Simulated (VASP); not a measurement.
# Counting the atoms in a cell of NbPd₃

NbPd₃, tetragonal, space group I4/mmm (No. 139); a = 3.905 Å and c = 8.025 Å. The picture shows the structure after relaxing cell and atoms with r²SCAN in VASP.

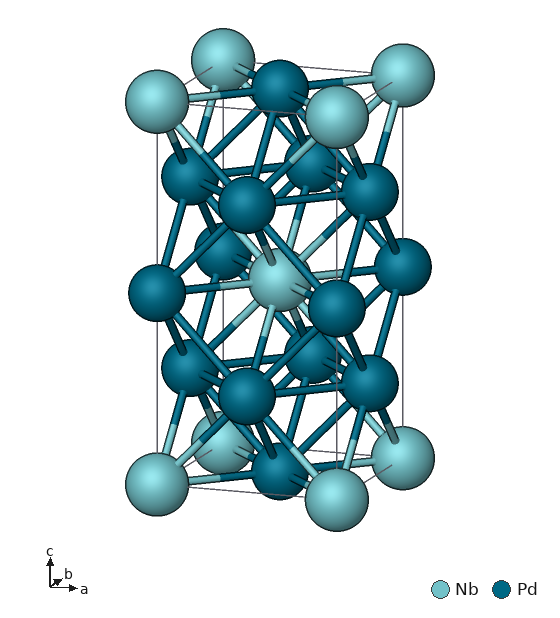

The picture shows more atoms than one cell owns: a corner is shared by eight cells, an edge by four and a face by two. That gives:

| element | place | drawn | share of each | atoms |
| --- | --- | --- | --- | --- |
| Nb | at a corner | 8 | 1/8 | 1 |
| Nb | inside | 1 | 1 | 1 |
| Pd | on an edge | 4 | 1/4 | 1 |
| Pd | on a face | 10 | 1/2 | 5 |

So the cell holds 2 Nb and 6 Pd, which is two formula units of NbPd₃.

Its volume is 122.40 Å³ and the atoms in it weigh 824.33 u, so the density is 824.33 × 1.6605 / 122.40 = 11.18 g/cm³.

The run (VASP, cell relaxation, r2SCAN, NbPd3, 4 atoms, k-mesh 10×10×10, cutoff 520 eV) took 34 min on 2 MPI ranks of AMD EPYC 7R43 (Zen 3), shared host.
